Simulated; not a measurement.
# BH6NSSi: a few dozen steps of dynamics

What does BH6NSSi do in its first 100 fs with a Nosé-Hoover thermostat, with the temperature set to 1000 K?

The runs use an electronic-structure code, Gaussian basis; PBE/def2-SVP with D3(BJ) with three-body dispersion.

## Step 1: The relaxed structure

The structure was relaxed beforehand with PBE0-D4 in a triple-zeta def2 set.

SMILES `[SiH3]NBS`, 10 atoms, charge 0, spin multiplicity 1.

Atoms are counted from 1 here; the program's logs count them from 0.

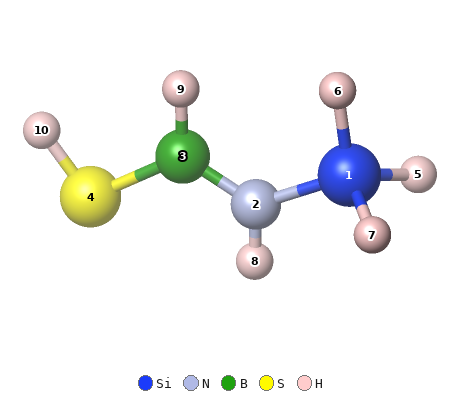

The geometry (silicon blue, nitrogen light blue, boron green, sulfur yellow, hydrogen pink); atoms are numbered from 1 in the order of the file.

## Step 2: Dynamics

The input, in.yaml:

```yaml
crystal:
  periodic: [false, false, false]
  atoms:
    - {symbol: Si, position_ang: [-1.508809, 0.158475, -0.769531]}
    - {symbol: N, position_ang: [0.092281, -0.417590, -0.401939]}
    - {symbol: B, position_ang: [0.920608, 0.049230, 0.632196]}
    - {symbol: S, position_ang: [2.568357, -0.666176, 0.872667]}
    - {symbol: H, position_ang: [-2.495718, -0.950065, -0.679404]}
    - {symbol: H, position_ang: [-1.836207, 1.217506, 0.211748]}
    - {symbol: H, position_ang: [-1.564697, 0.703185, -2.152021]}
    - {symbol: H, position_ang: [0.454767, -1.155767, -0.991185]}
    - {symbol: H, position_ang: [0.541381, 0.919325, 1.356462]}
    - {symbol: H, position_ang: [2.911236, 0.090676, 1.923907]}
basis:
  gaussian: {orbitals: def2-SVP}
hamiltonian: {xc: {name: PBE}, dispersion: d3bjatm}
md: {timestep: 2 fs, n_steps: 50, ensemble: nvt_nose_hoover, temperature: 1000, initial_velocities: maxwell_boltzmann, seed: 703}
```

On the command line:

```
$ dft run in.yaml --threads 2 --pin off --events-out ev --progress --plain --max-ram 4352MiB
```

Standard output:

```text
Functional definition: PBE
  name "PBE"
  cite "Perdew, Burke & Ernzerhof, Phys. Rev. Lett. 77, 3865 (1996) doi:10.1103/PhysRevLett.77.3865"
  parent pbe
  parameter kappa = 0.804
  parameter beta = 0.06672455060314922
  exchange = pbe_x(kappa = kappa, mu = beta*pi^2/3)
  correlation = pbe_c(beta = beta)
1075 factors; their error is unknown
mean field evaluation 1: about -20951.5723 eV, gradient 6.0e1 eV
mean field evaluation 2: about -20923.3248 eV, gradient 1.2e2 eV
mean field evaluation 4: about -20959.5596 eV, gradient 7.5e0 eV
mean field evaluation 8: about -20959.6578 eV, gradient 1.7e-1 eV
mean field evaluation 16: about -20959.6578 eV, gradient 6.7e-5 eV
mean field -20959.65781938 eV, -770.2532178958 hartree, gradient 6.7e-5 eV, S^2 0.000000; 0 other end points of the search recorded, 0 dependent functions left out
the calculation of the forces begins
reference -20959.65785629 eV, -770.2532192523 hartree; 24, 24 occupied and 70, 70 virtual orbitals, 1075 factors
md step     0: t =     0.00 fs  T =  1000.0 K  F+E_penalty+E_count = -20959.87242754 eV  E_kin = 1.034080 eV  conserved = -20958.83834755 eV  (26 SCF iters)
these checks for a lower state are left out or cut short: starts, cluster_reference, orbital_swaps, neighbouring_geometries, increment
1075 factors; their error is unknown
mean field -20959.35456418 eV, -770.2420734727 hartree, gradient 1.1e-5 eV, S^2 0.000000; 0 other end points of the search recorded, 0 dependent functions left out
the calculation of the forces begins
reference -20959.35460131 eV, -770.2420748372 hartree; 24, 24 occupied and 70, 70 virtual orbitals, 1075 factors
md step     1: t =     2.00 fs  T =   777.1 K  F+E_penalty+E_count = -20959.56928233 eV  E_kin = 0.803547 eV  conserved = -20958.76575312 eV  (29 SCF iters, 5 dispersion substeps)
these checks for a lower state are left out or cut short: starts, cluster_reference, orbital_swaps, neighbouring_geometries, increment
1075 factors; their error is unknown
mean field -20959.06715632 eV, -770.2315114287 hartree, gradient 7.7e-6 eV, S^2 0.000000; 0 other end points of the search recorded, 0 dependent functions left out
the calculation of the forces begins
reference -20959.06719337 eV, -770.2315127902 hartree; 24, 24 occupied and 70, 70 virtual orbitals, 1075 factors
md step     2: t =     4.00 fs  T =   507.6 K  F+E_penalty+E_count = -20959.28397961 eV  E_kin = 0.524926 eV  conserved = -20958.75919779 eV  (28 SCF iters, 5 dispersion substeps)
[... from here on, the SCF cycles and remarks between the steps are left out ...]
md step     3: t =     6.00 fs  T =   459.0 K  F+E_penalty+E_count = -20959.24019758 eV  E_kin = 0.474596 eV  conserved = -20958.76603205 eV  (30 SCF iters, 5 dispersion substeps)
md step     4: t =     8.00 fs  T =   559.7 K  F+E_penalty+E_count = -20959.35226801 eV  E_kin = 0.578746 eV  conserved = -20958.77448201 eV  (28 SCF iters, 5 dispersion substeps)
md step     5: t =    10.00 fs  T =   570.1 K  F+E_penalty+E_count = -20959.39409590 eV  E_kin = 0.589529 eV  conserved = -20958.80632150 eV  (28 SCF iters, 5 dispersion substeps)
md step     6: t =    12.00 fs  T =   348.5 K  F+E_penalty+E_count = -20959.08869326 eV  E_kin = 0.360422 eV  conserved = -20958.73083539 eV  (29 SCF iters, 5 dispersion substeps)
md step     7: t =    14.00 fs  T =   536.8 K  F+E_penalty+E_count = -20959.34438298 eV  E_kin = 0.555139 eV  conserved = -20958.79283288 eV  (27 SCF iters, 5 dispersion substeps)
md step     8: t =    16.00 fs  T =   740.6 K  F+E_penalty+E_count = -20959.54687669 eV  E_kin = 0.765812 eV  conserved = -20958.78637154 eV  (28 SCF iters, 5 dispersion substeps)
md step     9: t =    18.00 fs  T =   661.0 K  F+E_penalty+E_count = -20959.46112424 eV  E_kin = 0.683546 eV  conserved = -20958.78493697 eV  (27 SCF iters, 5 dispersion substeps)
md step    10: t =    20.00 fs  T =   478.2 K  F+E_penalty+E_count = -20959.22633768 eV  E_kin = 0.494488 eV  conserved = -20958.74104142 eV  (28 SCF iters, 5 dispersion substeps)
md step    11: t =    22.00 fs  T =   613.3 K  F+E_penalty+E_count = -20959.38879201 eV  E_kin = 0.634208 eV  conserved = -20958.76577150 eV  (28 SCF iters, 5 dispersion substeps)
md step    12: t =    24.00 fs  T =   795.0 K  F+E_penalty+E_count = -20959.60790649 eV  E_kin = 0.822055 eV  conserved = -20958.79984463 eV  (28 SCF iters, 5 dispersion substeps)
md step    13: t =    26.00 fs  T =   609.6 K  F+E_penalty+E_count = -20959.41464709 eV  E_kin = 0.630372 eV  conserved = -20958.80121406 eV  (28 SCF iters, 5 dispersion substeps)
md step    14: t =    28.00 fs  T =   335.5 K  F+E_penalty+E_count = -20959.04996766 eV  E_kin = 0.346972 eV  conserved = -20958.72207223 eV  (29 SCF iters, 5 dispersion substeps)
md step    15: t =    30.00 fs  T =   540.1 K  F+E_penalty+E_count = -20959.34313462 eV  E_kin = 0.558544 eV  conserved = -20958.80590326 eV  (30 SCF iters, 5 dispersion substeps)
md step    16: t =    32.00 fs  T =   549.2 K  F+E_penalty+E_count = -20959.34183103 eV  E_kin = 0.567958 eV  conserved = -20958.79818653 eV  (31 SCF iters, 5 dispersion substeps)
md step    17: t =    34.00 fs  T =   289.2 K  F+E_penalty+E_count = -20959.00734083 eV  E_kin = 0.299079 eV  conserved = -20958.73505180 eV  (30 SCF iters, 5 dispersion substeps)
md step    18: t =    36.00 fs  T =   341.0 K  F+E_penalty+E_count = -20959.08124768 eV  E_kin = 0.352623 eV  conserved = -20958.75747691 eV  (29 SCF iters, 5 dispersion substeps)
md step    19: t =    38.00 fs  T =   564.4 K  F+E_penalty+E_count = -20959.33033216 eV  E_kin = 0.583626 eV  conserved = -20958.77878770 eV  (30 SCF iters, 5 dispersion substeps)
md step    20: t =    40.00 fs  T =   689.2 K  F+E_penalty+E_count = -20959.46602196 eV  E_kin = 0.712723 eV  conserved = -20958.79009959 eV  (29 SCF iters, 5 dispersion substeps)
md step    21: t =    42.00 fs  T =   599.7 K  F+E_penalty+E_count = -20959.34634275 eV  E_kin = 0.620090 eV  conserved = -20958.76810928 eV  (30 SCF iters, 5 dispersion substeps)
md step    22: t =    44.00 fs  T =   600.8 K  F+E_penalty+E_count = -20959.34028050 eV  E_kin = 0.621297 eV  conserved = -20958.76577653 eV  (29 SCF iters, 5 dispersion substeps)
md step    23: t =    46.00 fs  T =   697.0 K  F+E_penalty+E_count = -20959.46598011 eV  E_kin = 0.720750 eV  conserved = -20958.79760745 eV  (29 SCF iters, 5 dispersion substeps)
md step    24: t =    48.00 fs  T =   585.5 K  F+E_penalty+E_count = -20959.31650062 eV  E_kin = 0.605444 eV  conserved = -20958.76915676 eV  (30 SCF iters, 5 dispersion substeps)
md step    25: t =    50.00 fs  T =   396.4 K  F+E_penalty+E_count = -20959.11685360 eV  E_kin = 0.409884 eV  conserved = -20958.76964676 eV  (29 SCF iters, 5 dispersion substeps)
md step    26: t =    52.00 fs  T =   320.0 K  F+E_penalty+E_count = -20959.00678303 eV  E_kin = 0.330924 eV  conserved = -20958.74207588 eV  (31 SCF iters, 5 dispersion substeps)
md step    27: t =    54.00 fs  T =   486.7 K  F+E_penalty+E_count = -20959.21600263 eV  E_kin = 0.503326 eV  conserved = -20958.78313730 eV  (29 SCF iters, 5 dispersion substeps)
md step    28: t =    56.00 fs  T =   548.4 K  F+E_penalty+E_count = -20959.26580866 eV  E_kin = 0.567128 eV  conserved = -20958.77483827 eV  (28 SCF iters, 5 dispersion substeps)
md step    29: t =    58.00 fs  T =   490.2 K  F+E_penalty+E_count = -20959.20397729 eV  E_kin = 0.506867 eV  conserved = -20958.77921460 eV  (29 SCF iters, 5 dispersion substeps)
md step    30: t =    60.00 fs  T =   505.2 K  F+E_penalty+E_count = -20959.16526181 eV  E_kin = 0.522455 eV  conserved = -20958.73085462 eV  (28 SCF iters, 5 dispersion substeps)
md step    31: t =    62.00 fs  T =   741.8 K  F+E_penalty+E_count = -20959.48632778 eV  E_kin = 0.767125 eV  conserved = -20958.81498567 eV  (29 SCF iters, 5 dispersion substeps)
md step    32: t =    64.00 fs  T =   583.3 K  F+E_penalty+E_count = -20959.26596858 eV  E_kin = 0.603167 eV  conserved = -20958.76700352 eV  (29 SCF iters, 5 dispersion substeps)
md step    33: t =    66.00 fs  T =   391.9 K  F+E_penalty+E_count = -20959.02941433 eV  E_kin = 0.405303 eV  conserved = -20958.73470426 eV  (30 SCF iters, 5 dispersion substeps)
md step    34: t =    68.00 fs  T =   498.4 K  F+E_penalty+E_count = -20959.17287715 eV  E_kin = 0.515392 eV  conserved = -20958.77415902 eV  (30 SCF iters, 5 dispersion substeps)
md step    35: t =    70.00 fs  T =   586.8 K  F+E_penalty+E_count = -20959.26594490 eV  E_kin = 0.606771 eV  conserved = -20958.78351051 eV  (28 SCF iters, 5 dispersion substeps)
md step    36: t =    72.00 fs  T =   523.8 K  F+E_penalty+E_count = -20959.17161953 eV  E_kin = 0.541669 eV  conserved = -20958.76234625 eV  (29 SCF iters, 5 dispersion substeps)
md step    37: t =    74.00 fs  T =   467.9 K  F+E_penalty+E_count = -20959.10140667 eV  E_kin = 0.483874 eV  conserved = -20958.75733574 eV  (28 SCF iters, 5 dispersion substeps)
md step    38: t =    76.00 fs  T =   582.6 K  F+E_penalty+E_count = -20959.24157154 eV  E_kin = 0.602446 eV  conserved = -20958.78701205 eV  (28 SCF iters, 5 dispersion substeps)
md step    39: t =    78.00 fs  T =   571.0 K  F+E_penalty+E_count = -20959.18708495 eV  E_kin = 0.590492 eV  conserved = -20958.75356408 eV  (29 SCF iters, 5 dispersion substeps)
md step    40: t =    80.00 fs  T =   527.3 K  F+E_penalty+E_count = -20959.14119618 eV  E_kin = 0.545260 eV  conserved = -20958.76174766 eV  (29 SCF iters, 5 dispersion substeps)
md step    41: t =    82.00 fs  T =   537.8 K  F+E_penalty+E_count = -20959.13119160 eV  E_kin = 0.556134 eV  conserved = -20958.74963396 eV  (30 SCF iters, 5 dispersion substeps)
md step    42: t =    84.00 fs  T =   624.1 K  F+E_penalty+E_count = -20959.22576957 eV  E_kin = 0.645374 eV  conserved = -20958.76472372 eV  (30 SCF iters, 5 dispersion substeps)
md step    43: t =    86.00 fs  T =   686.6 K  F+E_penalty+E_count = -20959.26096283 eV  E_kin = 0.710026 eV  conserved = -20958.74642657 eV  (30 SCF iters, 5 dispersion substeps)
md step    44: t =    88.00 fs  T =   818.9 K  F+E_penalty+E_count = -20959.44061911 eV  E_kin = 0.846855 eV  conserved = -20958.80219309 eV  (28 SCF iters, 5 dispersion substeps)
md step    45: t =    90.00 fs  T =   641.2 K  F+E_penalty+E_count = -20959.19773126 eV  E_kin = 0.663103 eV  conserved = -20958.75566185 eV  (29 SCF iters, 5 dispersion substeps)
md step    46: t =    92.00 fs  T =   570.1 K  F+E_penalty+E_count = -20959.10372168 eV  E_kin = 0.589575 eV  conserved = -20958.74572421 eV  (30 SCF iters, 5 dispersion substeps)
md step    47: t =    94.00 fs  T =   709.0 K  F+E_penalty+E_count = -20959.29142057 eV  E_kin = 0.733156 eV  conserved = -20958.80107759 eV  (28 SCF iters, 5 dispersion substeps)
md step    48: t =    96.00 fs  T =   520.1 K  F+E_penalty+E_count = -20959.00990344 eV  E_kin = 0.537834 eV  conserved = -20958.72573505 eV  (29 SCF iters, 5 dispersion substeps)
md step    49: t =    98.00 fs  T =   507.7 K  F+E_penalty+E_count = -20959.00704719 eV  E_kin = 0.524954 eV  conserved = -20958.74491005 eV  (29 SCF iters, 5 dispersion substeps)
these checks for a lower state are left out or cut short: starts, cluster_reference, orbital_swaps, neighbouring_geometries, increment
1075 factors; their error is unknown
mean field -20958.90458559 eV, -770.2255370645 hartree, gradient 8.9e-6 eV, S^2 0.000000; 0 other end points of the search recorded, 0 dependent functions left out
the calculation of the forces begins
reference -20958.90462269 eV, -770.2255384280 hartree; 24, 24 occupied and 70, 70 virtual orbitals, 1075 factors
1075 factors; their error is unknown
mean field evaluation 416: about -20958.9727 eV, gradient 3.9e-2 eV
mean field -20958.90458559 eV, -770.2255370645 hartree, gradient 1.0e-5 eV, S^2 0.000000; 1 other end points of the search recorded, 0 dependent functions left out
the calculation of the forces begins
reference -20958.90462269 eV, -770.2255384280 hartree; 24, 24 occupied and 70, 70 virtual orbitals, 1075 factors
md step    50: t =   100.00 fs  T =   617.6 K  F+E_penalty+E_count = -20959.12394381 eV  E_kin = 0.638611 eV  conserved = -20958.75824416 eV  (28 SCF iters, 5 dispersion substeps)
Total energy: -20959.12398091 eV, -770.2335996939 hartree
Atom 0 at    -1.477724     0.049443    -0.698319 Å, force    -1.741612    -1.561286     2.327650 eV/Å
Atom 1 at     0.233103    -0.081302    -0.583114 Å, force     1.190912    -2.368488    -1.596488 eV/Å
Atom 2 at     0.985539     0.256881     0.558979 Å, force     0.109290     0.434144     0.389299 eV/Å
Atom 3 at     2.464811    -0.769219     0.890918 Å, force    -0.231663     0.552195     0.322179 eV/Å
Atom 4 at    -2.120064    -0.765502     0.668953 Å, force     0.562072     1.176169    -1.697679 eV/Å
Atom 5 at    -1.743665     1.461735    -0.699723 Å, force    -0.579424     1.171147     0.100872 eV/Å
Atom 6 at    -2.138782    -0.631628    -1.843862 Å, force     0.252790    -0.093855    -0.388052 eV/Å
Atom 7 at     0.576369    -0.984579    -1.078925 Å, force    -0.389964     1.689087     0.865146 eV/Å
Atom 8 at     0.646829     1.205823     1.334103 Å, force     0.252810    -0.849228    -0.691117 eV/Å
Atom 9 at     2.564140    -0.045697     2.027122 Å, force     0.574789    -0.149886     0.368191 eV/Å
Dipole moment:    -0.032820    -0.048340    -0.134152 e Å
```

Wall time 78 s (2 threads of Arm Neoverse V1, shared host).

## Step 3: Frames and traces

One row in 4; energies are counted from the first frame:

```csv
time (fs),T (K),potential (meV),conserved (meV),Si1–H5 (Å)
0.0,1000,0.0,0.00,1.487
8.0,560,520.2,63.87,1.611
16.0,741,325.6,51.98,1.509
24.0,795,264.5,38.50,1.579
32.0,549,530.6,40.16,1.546
40.0,689,406.4,48.25,1.563
48.0,585,555.9,69.19,1.569
56.0,548,606.6,63.51,1.534
64.0,583,606.5,71.34,1.596
72.0,524,700.8,76.00,1.507
80.0,527,731.2,76.60,1.629
88.0,819,431.8,36.16,1.476
96.0,520,862.5,112.61,1.658
```

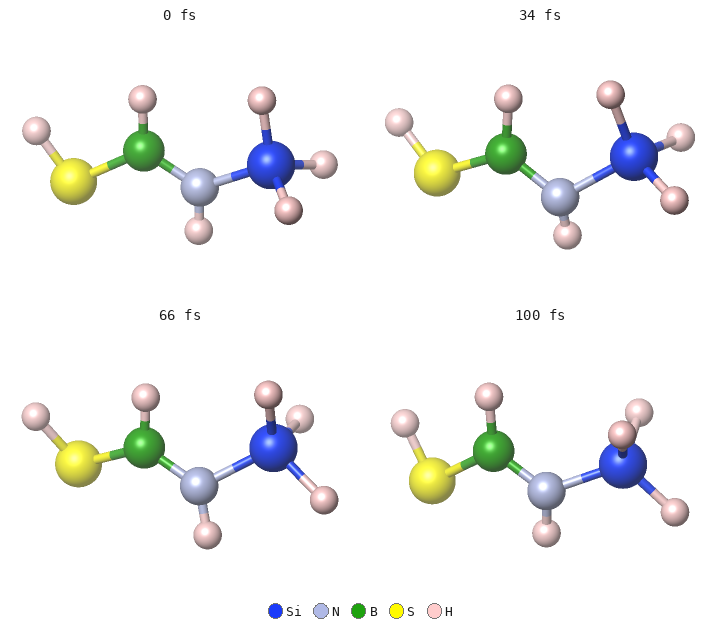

Four frames; sticks are those of the first frame.

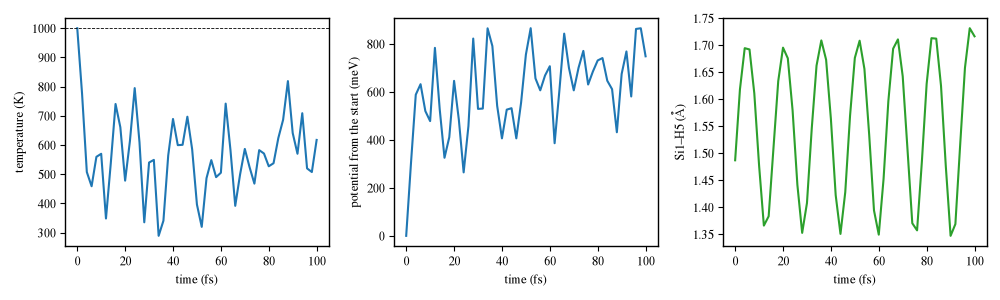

Temperature (the set value dashed), potential energy and the bond that swings most.

Positions (Å) and forces (eV/Å) at 100.0 fs:

```xyz
10

Si   -1.478    0.049   -0.698   -1.742   -1.561    2.328
N     0.233   -0.081   -0.583    1.191   -2.368   -1.596
B     0.986    0.257    0.559    0.109    0.434    0.389
S     2.465   -0.769    0.891   -0.232    0.552    0.322
H    -2.120   -0.766    0.669    0.562    1.176   -1.698
H    -1.744    1.462   -0.700   -0.579    1.171    0.101
H    -2.139   -0.632   -1.844    0.253   -0.094   -0.388
H     0.576   -0.985   -1.079   -0.390    1.689    0.865
H     0.647    1.206    1.334    0.253   -0.849   -0.691
H     2.564   -0.046    2.027    0.575   -0.150    0.368
```

## Step 4: Results

```
                              quantity                          value
                                length             50 steps of 2.0 fs
     temperature, first and last frame                    1000, 618 K
              temperature, second half  mean 556 K, from 320 to 819 K
                swing of the potential                        866 meV
largest change of the conserved energy                     116.28 meV
                       range of Si1–H5               1.347 to 1.731 Å
```

In words: From 1000 K at the start the temperature swings between 289 and 1000 K: with 10 atoms it has no steady value yet; starting near a minimum, about half of the kinetic energy flows into the potential. The conserved energy moves by 116.28 meV, 13.4 % of the potential's swing: the step is long for the fastest motion. Si1–H5 swings most, by 0.38 Å; no bond breaks. A run of 100 fs gives no averages.
